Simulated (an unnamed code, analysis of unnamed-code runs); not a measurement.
**A hop of H in Ga2S3 (Cc), charge +1**

How high is the barrier when H changes place in Ga2S3 (Cc)? The case: H turning about S, charge +1, in a cell of 80 host atoms with 1 H put in.

Calculated with the unnamed code; plane-wave PAW DFT, PBEsol; relaxation of all atoms of a defect supercell at fixed charge in a uniform background; PAW set soft_1.

**1. Set-up**

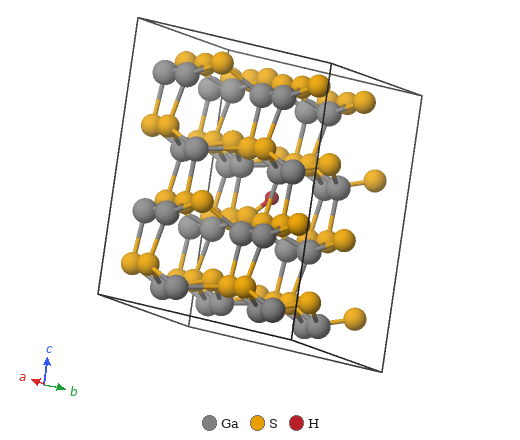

Start, viewed slightly off an axis; gallium grey, sulfur orange, hydrogen red.

The cell holds 81 atoms: 32 Ga, 48 S and 1 H. Its edges and angles: a = 12.830 Å, b = 12.830 Å, c = 14.009 Å, α = 116.5°, β = 116.5°, γ = 59.8°. It derives from Ga2S3 (space group Cc). Nearest the centre at fractional (0.487, 0.604, 0.597): H81 at 0.70 Å, S39 at 1.13 Å, S35 at 2.59 Å, S77 at 2.66 Å, Ga24 at 2.68 Å, Ga2 at 3.08 Å, S60 at 3.17 Å, Ga31 at 3.48 Å. The cell carries charge +1.

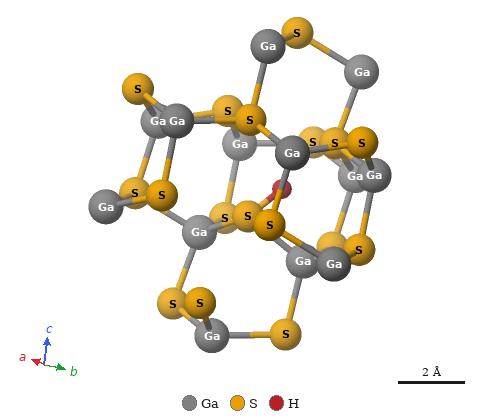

The atoms within 5 Å of the centre.

The cell's shortest repeat is 12.8 Å.

**2. Relaxation of the start point, charge +1**

The ends come first: from an unrelaxed start the top is counted from too high an energy, and the barrier comes out too low. Small random displacements break the symmetry of the ideal sites, so that the defect can distort if it gains by it. The charge of +1 is set by the electron count, and a uniform background keeps the cell neutral.

Input file qp1.start/input.yaml:

```yaml
crystal:
  lattice:
    - [11.12325458, -6.39417215, -0.00857519]
    - [11.12325458, 6.39417215, -0.00857519]
    - [-7.20922808, 0.0, 12.01150256]
  atoms:
    - { symbol: Ga, position: [0.36526912, 0.43205742, 0.19032607] }
    - { symbol: Ga, position: [0.43205742, 0.36526912, 0.44032607] }
    - { symbol: Ga, position: [0.1798362, 0.27656293, 0.18578876] }
    - { symbol: Ga, position: [0.27656293, 0.1798362, 0.43578876] }
    - { symbol: S, position: [0.37779784, 0.28153105, 0.24743036] }
    - { symbol: S, position: [0.28153105, 0.37779784, 0.49743036] }
    - { symbol: S, position: [0.20311245, 0.11944407, 0.24340278] }
    - { symbol: S, position: [0.11944407, 0.20311245, 0.49340278] }
    - { symbol: S, position: [0.45837016, 0.04501877, 0.00855053] }
    - { symbol: S, position: [0.04501877, 0.45837016, 0.25855053] }
    - { symbol: Ga, position: [0.36526912, 0.43205742, 0.69032607] }
    - { symbol: Ga, position: [0.43205742, 0.36526912, 0.94032607] }
    - { symbol: Ga, position: [0.1798362, 0.27656293, 0.68578876] }
    - { symbol: Ga, position: [0.27656293, 0.1798362, 0.93578876] }
    - { symbol: S, position: [0.37779784, 0.28153105, 0.74743036] }
    - { symbol: S, position: [0.28153105, 0.37779784, 0.99743036] }
    - { symbol: S, position: [0.20311245, 0.11944407, 0.74340278] }
    - { symbol: S, position: [0.11944407, 0.20311245, 0.99340278] }
    - { symbol: S, position: [0.45837016, 0.04501877, 0.50855053] }
    - { symbol: S, position: [0.04501877, 0.45837016, 0.75855053] }
    - { symbol: Ga, position: [0.36526912, 0.93205742, 0.19032607] }
    - { symbol: Ga, position: [0.43205742, 0.86526912, 0.44032607] }
    - { symbol: Ga, position: [0.1798362, 0.77656293, 0.18578876] }
    - { symbol: Ga, position: [0.27656293, 0.6798362, 0.43578876] }
    - { symbol: S, position: [0.37779784, 0.78153105, 0.24743036] }
    - { symbol: S, position: [0.28153105, 0.87779784, 0.49743036] }
    - { symbol: S, position: [0.20311245, 0.61944407, 0.24340278] }
    - { symbol: S, position: [0.11944407, 0.70311245, 0.49340278] }
    - { symbol: S, position: [0.45837016, 0.54501877, 0.00855053] }
    - { symbol: S, position: [0.04501877, 0.95837016, 0.25855053] }
    - { symbol: Ga, position: [0.36526912, 0.93205742, 0.69032607] }
    - { symbol: Ga, position: [0.43205742, 0.86526912, 0.94032607] }
    - { symbol: Ga, position: [0.1798362, 0.77656293, 0.68578876] }
    - { symbol: Ga, position: [0.27656293, 0.6798362, 0.93578876] }
    - { symbol: S, position: [0.37779784, 0.78153105, 0.74743036] }
    - { symbol: S, position: [0.28153105, 0.87779784, 0.99743036] }
    - { symbol: S, position: [0.20311245, 0.61944407, 0.74340278] }
    - { symbol: S, position: [0.11944407, 0.70311245, 0.99340278] }
    - { symbol: S, position: [0.45837016, 0.54501877, 0.50855053] }
    - { symbol: S, position: [0.04501877, 0.95837016, 0.75855053] }
    - { symbol: Ga, position: [0.86526912, 0.43205742, 0.19032607] }
    - { symbol: Ga, position: [0.93205742, 0.36526912, 0.44032607] }
    - { symbol: Ga, position: [0.6798362, 0.27656293, 0.18578876] }
    - { symbol: Ga, position: [0.77656293, 0.1798362, 0.43578876] }
    - { symbol: S, position: [0.87779784, 0.28153105, 0.24743036] }
    - { symbol: S, position: [0.78153105, 0.37779784, 0.49743036] }
    - { symbol: S, position: [0.70311245, 0.11944407, 0.24340278] }
    - { symbol: S, position: [0.61944407, 0.20311245, 0.49340278] }
    - { symbol: S, position: [0.95837016, 0.04501877, 0.00855053] }
    - { symbol: S, position: [0.54501877, 0.45837016, 0.25855053] }
    - { symbol: Ga, position: [0.86526912, 0.43205742, 0.69032607] }
    - { symbol: Ga, position: [0.93205742, 0.36526912, 0.94032607] }
    - { symbol: Ga, position: [0.6798362, 0.27656293, 0.68578876] }
    - { symbol: Ga, position: [0.77656293, 0.1798362, 0.93578876] }
    - { symbol: S, position: [0.87779784, 0.28153105, 0.74743036] }
    - { symbol: S, position: [0.78153105, 0.37779784, 0.99743036] }
    - { symbol: S, position: [0.70311245, 0.11944407, 0.74340278] }
    - { symbol: S, position: [0.61944407, 0.20311245, 0.99340278] }
    - { symbol: S, position: [0.95837016, 0.04501877, 0.50855053] }
    - { symbol: S, position: [0.54501877, 0.45837016, 0.75855053] }
    - { symbol: Ga, position: [0.86526912, 0.93205742, 0.19032607] }
    - { symbol: Ga, position: [0.93205742, 0.86526912, 0.44032607] }
    - { symbol: Ga, position: [0.6798362, 0.77656293, 0.18578876] }
    - { symbol: Ga, position: [0.77656293, 0.6798362, 0.43578876] }
    - { symbol: S, position: [0.87779784, 0.78153105, 0.24743036] }
    - { symbol: S, position: [0.78153105, 0.87779784, 0.49743036] }
    - { symbol: S, position: [0.70311245, 0.61944407, 0.24340278] }
    - { symbol: S, position: [0.61944407, 0.70311245, 0.49340278] }
    - { symbol: S, position: [0.95837016, 0.54501877, 0.00855053] }
    - { symbol: S, position: [0.54501877, 0.95837016, 0.25855053] }
    - { symbol: Ga, position: [0.86526912, 0.93205742, 0.69032607] }
    - { symbol: Ga, position: [0.93205742, 0.86526912, 0.94032607] }
    - { symbol: Ga, position: [0.6798362, 0.77656293, 0.68578876] }
    - { symbol: Ga, position: [0.77656293, 0.6798362, 0.93578876] }
    - { symbol: S, position: [0.87779784, 0.78153105, 0.74743036] }
    - { symbol: S, position: [0.78153105, 0.87779784, 0.99743036] }
    - { symbol: S, position: [0.70311245, 0.61944407, 0.74340278] }
    - { symbol: S, position: [0.61944407, 0.70311245, 0.99340278] }
    - { symbol: S, position: [0.95837016, 0.54501877, 0.50855053] }
    - { symbol: S, position: [0.54501877, 0.95837016, 0.75855053] }
    - { symbol: H, position: [0.4243, 0.636083, 0.598835] }
total_charge: 1
basis:
  ecutwfc: 420
  xc_grid: 2
hamiltonian:
  xc: pbesol
  pseudopotentials: { kind: paw, paw: { folder: soft_1 }, xc_functional: pbe }
kpoints:
  mp_grid: { grid: [1, 1, 1], shift: [0.25, 0.25, 0.25] }
scf:
  occupations: { method: fixed }
  max_iter: 100
output:
  forces: true
relax:
  f_tol: 0.02
  max_steps: 70
  random_displacement: { amplitude: 0.03, seed: 3661 }
```

The run is started by

```bash
$ dft run input.yaml --threads 4 --pin off --max-ram 8478MiB --backend cpu --events-out ev --progress --plain --runs-dir out
```

Numbers of over 12 decimals in the logs are rounded to 6 here.

Output:

```text
[... repeated set-up lines and file paths are left out, and long positions are rounded to six places ...]
The last accepted step is kept in <dir> (removed where the run ends without a failure and the disk answers)
Engine: dft, aarch64-unknown-linux-gnu
Pseudopotentials: kind: paw
Pseudopotential: Ga, paw, valence charge 13, recommended cutoff 420 eV (normal), soft_1/Ga.paw
Pseudopotential: S, paw, valence charge 6, recommended cutoff 420 eV (normal), soft_1/S.paw
Pseudopotential: H, paw, valence charge 1, recommended cutoff 420 eV (normal), soft_1/H.paw
Functional definition: PBEsol
  exchange = pbesol_x
  correlation = pbesol_c
Crystal: 81 atoms, lattice volume = 1707.822 Å³
Basis set: ecut = 420 eV, 33433 PW (Γ), exchange–correlation on 180×180×192 points (8 copies of the dense FFT grid, shifted against one another)
Bands: 433, of which v1, the nominal top of the filled ones, is band 352 counted from 1 (351 counted from 0)
Symmetry: 1 space group operations
k-points: 1
Non-local potential: Ga, projectors of the file, l = 0: 2, l = 1: 2, l = 2: 3, l = 3: 1
Non-local potential: S, projectors of the file, l = 0: 2, l = 1: 2, l = 2: 1
Non-local potential: H, projectors of the file, l = 0: 2, l = 1: 1
PAW form: soft (Blöchl's): semilocal exchange-correlation on the pseudo side does not see the compensation charge
PAW frozen core: Ga, regenerated for the run's functional, and the local potential with it (the file was generated under x = pbe(κ = 0.804, μ = 0.219515), c = pbe(β = 0.066725))
PAW frozen core: S, regenerated for the run's functional, and the local potential with it (the file was generated under x = pbe(κ = 0.804, μ = 0.219515), c = pbe(β = 0.066725))
PAW one-centre angular grid: Ga, 590 points (default); XC on 64 Gauss nodes
PAW one-centre angular grid: S, 110 points (default); XC on 64 Gauss nodes
PAW one-centre angular grid: H, 110 points (default); XC on 64 Gauss nodes
Initial density: superposition of atomic densities (chi_scale 0.1, normalization cell, long waves kept (reshape's long-wave potential 0.05 eV rms))
Initial wavefunctions: pseudopotential atomic-orbital guess
Functional: x = pbesol(κ = 0.804, μ = 0.123457), c = pbesol(β = 0.046)
SCF iter   1: F=—  HF=-162343.979944 eV  |F-HF|=—  |Δ(HF+E_count)|=         —  Δρ=5.37e-2  dr2=3.24e1  ethr=3.10e-3  ⟨swp⟩=5.0  Hψ=1418  notcnv=0  defer=70
preconditioner: auto → Resta (q_TF=auto, 2.354 Å⁻¹)  ε∞=3.7  [insulator: Δε(μ)=2.774 eV  Ē_g=14.436 eV  n_scr=380 (ndim 8)  ℏωp=23.8 eV  f_vac=0.000  ε∞_Penn≈3.7]
SCF iter   2: F=—  HF=-162335.813082 eV  |F-HF|=—  |Δ(HF+E_count)|=    8.17e0  Δρ=2.44e-2  dr2=7.27e0  ethr=3.10e-3  ⟨swp⟩=3.0  Hψ=829  notcnv=0  defer=79
SCF iter   3: F=—  HF=-162333.477958 eV  |F-HF|=—  |Δ(HF+E_count)|=    2.34e0  Δρ=7.02e-3  dr2=7.10e-1  ethr=1.03e-3  ⟨swp⟩=3.0  Hψ=712  notcnv=0  defer=79
SCF iter   4: F=—  HF=-162333.015047 eV  |F-HF|=—  |Δ(HF+E_count)|=   4.63e-1  Δρ=2.38e-3  dr2=9.80e-2  ethr=1.01e-4  ⟨swp⟩=3.0  Hψ=826  notcnv=0  defer=79
SCF iter   5: F=—  HF=-162333.059505 eV  |F-HF|=—  |Δ(HF+E_count)|=   4.45e-2  Δρ=7.86e-4  dr2=1.45e-2  ethr=1.39e-5  ⟨swp⟩=3.0  Hψ=712  notcnv=0  defer=79
SCF iter   6: F=—  HF=-162333.064930 eV  |F-HF|=—  |Δ(HF+E_count)|=   5.43e-3  Δρ=1.90e-4  dr2=1.18e-3  ethr=2.06e-6  ⟨swp⟩=2.0  Hψ=550  notcnv=0  defer=79
SCF iter   7: F=—  HF=-162333.066660 eV  |F-HF|=—  |Δ(HF+E_count)|=   1.73e-3  Δρ=8.26e-5  dr2=1.66e-4  ethr=1.68e-7  ⟨swp⟩=2.0  Hψ=785  notcnv=0  defer=79
SCF iter   8: F=—  HF=-162333.066761 eV  |F-HF|=—  |Δ(HF+E_count)|=   1.01e-4  Δρ=3.16e-5  dr2=2.74e-5  ethr=2.36e-8  ⟨swp⟩=2.0  Hψ=708  notcnv=0  defer=79
SCF iter   9: F=-162333.066774 eV  HF=-162333.066783 eV  |F-HF|=9.19e-6  |Δ(HF+E_count)|=   2.27e-5  Δρ=1.81e-5  dr2=6.37e-6  ethr=1.42e-9  ⟨swp⟩=5.0  Hψ=1573  notcnv=0
SCF 1 converged in 9 iterations: F = -162333.066774 eV  dr2 = 6.37e-6
  greatest PAW one-centre occupation: 0.995 electrons in one spin orbital (limit 2), on the Ga atom at site 70 (counted from 0), in its partial waves of l = 2
relax step   1: F+E_penalty+E_count = -162333.06677421 eV  Δ(F+E_penalty+E_count) = +0.000e0 eV  max|allowed force component| = 1.849e0 eV/Å  Δτ_max = 0.0000 Å  (9 SCF iters, dr2 threshold 1.00e-5 eV, accepted)
[... the SCF cycles and remarks between the steps are left out from here to the last step ...]
relax step   2: F+E_penalty+E_count = -162333.81132088 eV  Δ(F+E_penalty+E_count) = -7.445e-1 eV  max|allowed force component| = 5.972e-1 eV/Å  Δτ_max = 0.1949 Å  (6 SCF iters, dr2 threshold 1.00e-4 eV, accepted)
relax step   3: F+E_penalty+E_count = -162334.04271511 eV  Δ(F+E_penalty+E_count) = -2.314e-1 eV  max|allowed force component| = 5.186e-1 eV/Å  Δτ_max = 0.1989 Å  (6 SCF iters, dr2 threshold 2.23e-5 eV, accepted)
relax step   4: F+E_penalty+E_count = -162334.10541048 eV  Δ(F+E_penalty+E_count) = -6.270e-2 eV  max|allowed force component| = 4.172e-1 eV/Å  Δτ_max = 0.1946 Å  (5 SCF iters, dr2 threshold 2.81e-5 eV, accepted)
relax step   5: F+E_penalty+E_count = -162334.13943807 eV  Δ(F+E_penalty+E_count) = -3.403e-2 eV  max|allowed force component| = 1.295e-1 eV/Å  Δτ_max = 0.1947 Å  (4 SCF iters, dr2 threshold 1.00e-4 eV, accepted)
relax step   6: F+E_penalty+E_count = -162334.14775480 eV  Δ(F+E_penalty+E_count) = -8.317e-3 eV  max|allowed force component| = 1.887e-1 eV/Å  Δτ_max = 0.1908 Å  (7 SCF iters, dr2 threshold 1.62e-6 eV, accepted)
relax step   7: F+E_penalty+E_count = -162334.15155167 eV  Δ(F+E_penalty+E_count) = -3.797e-3 eV  max|allowed force component| = 5.821e-2 eV/Å  Δτ_max = 0.0201 Å  (5 SCF iters, dr2 threshold 3.43e-6 eV, accepted)
SCF iter   1: F=—  HF=-162334.151522 eV  |F-HF|=—  |Δ(HF+E_count)|=         —  Δρ=3.83e-4  dr2=8.88e-4  ethr=1.16e-6  ⟨swp⟩=3.0  Hψ=834  notcnv=0  defer=79
SCF iter   2: F=—  HF=-162334.151322 eV  |F-HF|=—  |Δ(HF+E_count)|=   2.00e-4  Δρ=1.86e-4  dr2=2.07e-4  ethr=1.26e-7  ⟨swp⟩=2.0  Hψ=704  notcnv=0  defer=79
SCF iter   3: F=—  HF=-162334.151302 eV  |F-HF|=—  |Δ(HF+E_count)|=   2.02e-5  Δρ=1.93e-5  dr2=6.96e-6  ethr=2.94e-8  ⟨swp⟩=2.0  Hψ=712  notcnv=0  defer=70
SCF iter   4: F=—  HF=-162334.152124 eV  |F-HF|=—  |Δ(HF+E_count)|=   8.22e-4  Δρ=1.01e-5  dr2=1.97e-6  ethr=9.89e-10  ⟨swp⟩=2.0  Hψ=715  notcnv=0  defer=70
SCF iter   5: F=—  HF=-162334.152123 eV  |F-HF|=—  |Δ(HF+E_count)|=   1.18e-6  Δρ=2.76e-6  dr2=1.68e-7  ethr=2.80e-10  ⟨swp⟩=2.0  Hψ=715  notcnv=0  defer=70
SCF iter   6: F=-162334.152123 eV  HF=-162334.152123 eV  |F-HF|=1.37e-8  |Δ(HF+E_count)|=   2.40e-8  Δρ=1.10e-6  dr2=3.01e-8  ethr=1.42e-11  ⟨swp⟩=4.0  Hψ=1492  notcnv=0
SCF 8 converged in 6 iterations: F = -162334.152123 eV  dr2 = 3.01e-8
relax step   8: F+E_penalty+E_count = -162334.15212255 eV  Δ(F+E_penalty+E_count) = -5.709e-4 eV  max|allowed force component| = 1.265e-2 eV/Å  Δτ_max = 0.0057 Å  (6 SCF iters, accepted)
SCF converged after 6 iterations
Free energy (F): -162334.152123 eV
Harris-Foulkes:  -162334.152123 eV  (|F-HF|=1.37e-8)
Internal energy: -162334.152123 eV  (E = F + TS)
E sigma→0 (E₀):  -162334.152123 eV
Fermi energy:    5.547403 eV
--- Per-component energies (eV) ---
  E_band       = -2853.070730
  E_kinetic    = 8623.598467
  E_local      = -63766.978394  (includes V_loc(G=0)·N_el)
  E_nonlocal   = -1232.246374
  E_hartree    = 36432.956021
  E_xc         = -6209.548849
  E_vxc        = -5725.858059  (∫ρ·V_xc dr)
  E_paw        = -90967.572567  (= ΣΔE_a)
  E_vpaw       = -13617.495784  (= ΣTr[D̂ρ^β])
  E_aug_tail   = -0.007307  (compensation charges beyond the density's cutoff)
  E_ewald      = -45244.942020
  E_core_change = 30.588902  (= ΣΔE_core)
  E_smearing   = -0.000000  (= −TS)
  E_closure    = 0.000000  (closes the sum)
  E_deformation_potential = 12.183488  (in the stress; not in F)
  Σ components = -162334.152123   (vs F -162334.152123, Δ=0.00e0)
--- Forces (eV/Å), atoms counted from 1 ---
  atom   1  Ga    -0.00116103     0.00071700    -0.00092797
  atom   2  Ga    -0.00547477    -0.00223292    -0.00397226
  [... 21 atoms left out ...]
  atom  24  Ga    -0.00035111     0.00804009     0.00073926
  [... 6 atoms left out ...]
  atom  31  Ga    -0.00103154    -0.00039603     0.00045088
  [... 3 atoms left out ...]
  atom  35  S      0.00030013    -0.00133382     0.00013902
  [... 3 atoms left out ...]
  atom  39  S     -0.00097844    -0.01209392     0.00045534
  [... 20 atoms left out ...]
  atom  60  S      0.00781278     0.00269296    -0.00678928
  [... 7 atoms left out ...]
  atom  68  S      0.00199838     0.00094980    -0.00390385
  [... 4 atoms left out ...]
  atom  73  Ga    -0.00052155     0.00009602     0.00355725
  [... 3 atoms left out ...]
  atom  77  S     -0.00072009     0.00272251     0.00039152
  [... 3 atoms left out ...]
  atom  81  H     -0.00491868    -0.00145285     0.01265008
  max |Σ_I F_I| component: 1.52e-5 eV/Å
--- Relaxed structure (8 steps of the walk, 8 accepted, 0 SCFs on fresh bases) ---
  F+E_penalty+E_count = -162334.15212255 eV   max|allowed force component| = 1.265e-2 eV/Å
  atoms:
    - { symbol: Ga, position: [0.364574, 0.429979, 0.187827] }
    - { symbol: Ga, position: [0.432666, 0.348417, 0.433444] }
    [... 21 atoms left out ...]
    - { symbol: Ga, position: [0.267298, 0.689553, 0.436161] }
    [... 6 atoms left out ...]
    - { symbol: Ga, position: [0.366301, 0.935771, 0.692827] }
    [... 3 atoms left out ...]
    - { symbol: S, position: [0.375161, 0.784806, 0.747364] }
    [... 3 atoms left out ...]
    - { symbol: S, position: [0.460522, 0.536629, 0.497355] }
    [... 20 atoms left out ...]
    - { symbol: S, position: [0.538092, 0.466127, 0.746428] }
    [... 7 atoms left out ...]
    - { symbol: S, position: [0.619293, 0.705533, 0.494003] }
    [... 4 atoms left out ...]
    - { symbol: Ga, position: [0.680722, 0.778933, 0.686260] }
    [... 3 atoms left out ...]
    - { symbol: S, position: [0.704958, 0.620584, 0.743210] }
    [... 3 atoms left out ...]
    - { symbol: H, position: [0.462196, 0.553399, 0.603817] }
```

Elapsed: 5.3 min, on 4 threads of Arm Neoverse V1, shared host; peak memory 3.5 GiB.

Step by step:

```
step  energy less that of the first step (eV)  largest force component (eV/Å)
   1                                   0.0000                          1.8487
   2                                  -0.7445                          0.5972
   3                                  -0.9759                          0.5186
   4                                  -1.0386                          0.4172
   5                                  -1.0727                          0.1295
   6                                  -1.0810                          0.1887
   7                                  -1.0848                          0.0582
   8                                  -1.0853                          0.0126
```

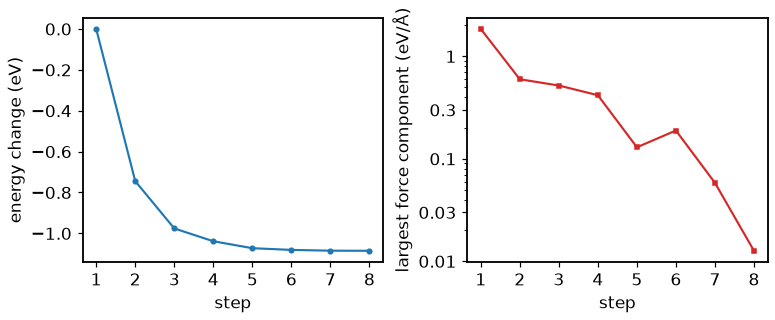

Energy and largest force along the relaxation.

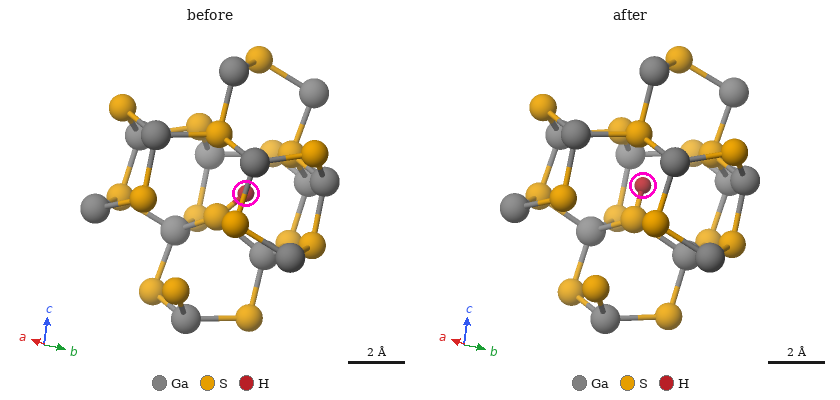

Before and after: the atoms that start within 5 Å of the centre. H81, which moves most, is ringed if it is among them.

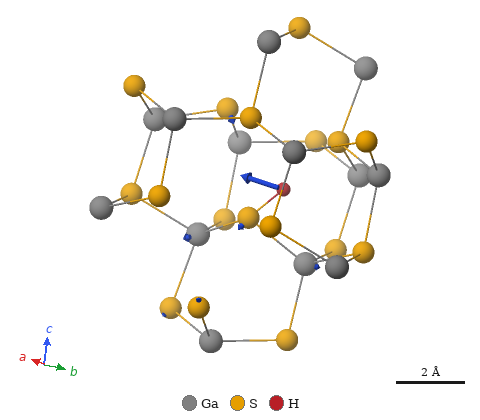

Displacements in the relaxation from the typed sites near the centre, exaggerated, the mean shift taken out; the longest in the cell stands for 0.94 Å.

The atoms that moved most (Å, from the sites as typed, ahead of the random displacement, the mean shift of all atoms taken out):

```
atom      dx      dy      dz  length
 H81  -0.533  -0.771   0.058   0.940
 S60   0.097   0.094  -0.148   0.200
 Ga2  -0.130  -0.112  -0.085   0.191
 S39   0.012  -0.068  -0.136   0.153
Ga24   0.003   0.121   0.002   0.121
 S50  -0.057  -0.004   0.060   0.083
  S5  -0.025  -0.025  -0.054   0.065
 S30  -0.025  -0.023   0.051   0.061
```

Neighbours of H81 at the end:

```
atom  distance (Å)
 S39         1.400
 S60         2.314
 Ga2         2.710
 S35         2.728
Ga24         2.974
 S77         3.166
Ga11         3.241
  S6         3.444
```

Numbers from this step:

```yaml
free_energy: -162334.1521 eV
r_m_s_move_of_the_farther_half_of_the_atoms: 0.02557 Å
largest_move_from_the_ideal_geometry_of_this_structure_a_common_shift_of_the_far_atoms_taken_out: 0.9536 Å
```

The relaxation gained 1.085 eV and ended with a largest force component of 0.013 eV/Å.

(Continued in part 2 of 2.)

[Logs are printed without paths, hosts, clocks, repeated set-up lines and the standing remarks that a program may print on its own settings, such as how far it seeks lower states.]

[Hosts, paths, dates, database ids (printed as entryN), source tags and the programs' standing remarks are cut or masked in the printed files.]
